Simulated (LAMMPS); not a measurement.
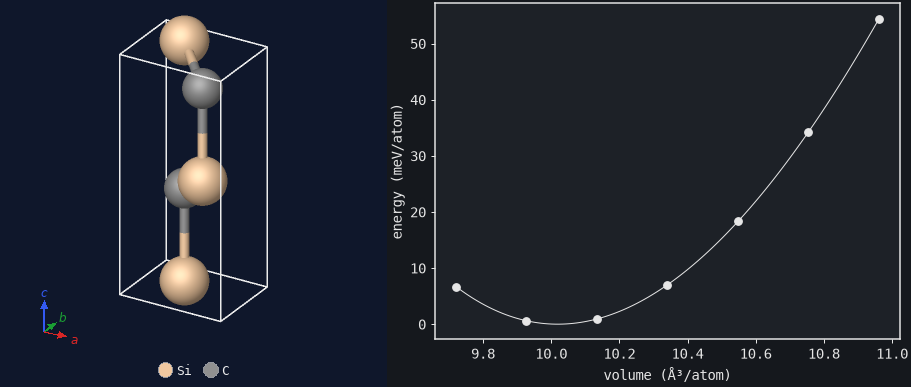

The picture above shows the energy against volume for SiC, space group P6_3mc (No. 186). The conventional cell is drawn beside the plot.

Structure:
```cif
data_structure
_symmetry_space_group_name_H-M 'P 1'
_symmetry_Int_Tables_number 1
_cell_length_a 3.0760
_cell_length_b 3.0760
_cell_length_c 5.0480
_cell_angle_alpha 90.000
_cell_angle_beta 90.000
_cell_angle_gamma 120.000
_cell_volume 41.36
loop_
_atom_site_label
_atom_site_type_symbol
_atom_site_fract_x
_atom_site_fract_y
_atom_site_fract_z
_atom_site_occupancy
Si1 Si 0.66667 0.33333 0.50000 1
Si2 Si 0.33333 0.66667 0.00000 1
C1 C 0.66667 0.33333 0.88500 1
C2 C 0.33333 0.66667 0.38500 1
```

Method: interatomic potential or force field; energies at scaled volumes of the given cell, shape and fractions fixed unless a setting frees them, counted from the fit's minimum, third-order Birch-Murnaghan fit (LAMMPS 22 Jul 2025 update 4).

- method: Tersoff
- potentials: SiC_1990.tersoff

From this curve and the settings, what does the calculation give for the pressure at the same points?

The pressure falls from 7.38 GPa at volume 9.72 Å³/atom to −17.13 GPa at 10.96 Å³/atom, and changes sign near 10.02 Å³/atom.

| volume (Å³/atom) | pressure (GPa) |
| --- | --- |
| 9.72 | 7.38 |
| 9.93 | 2.14 |
| 10.13 | −2.57 |
| 10.34 | −6.81 |
| 10.55 | −10.62 |
| 10.75 | −14.05 |
| 10.96 | −17.13 |

Keep in mind: shape and atomic fractions are frozen while scaling, which makes layered, chain and framework solids too stiff.

The LAMMPS run behind this took 0.09 s of wall time on one thread of Arm Neoverse V2. Command: `lmp -in in.lammps -log none -nocite`. The host was shared with other jobs.
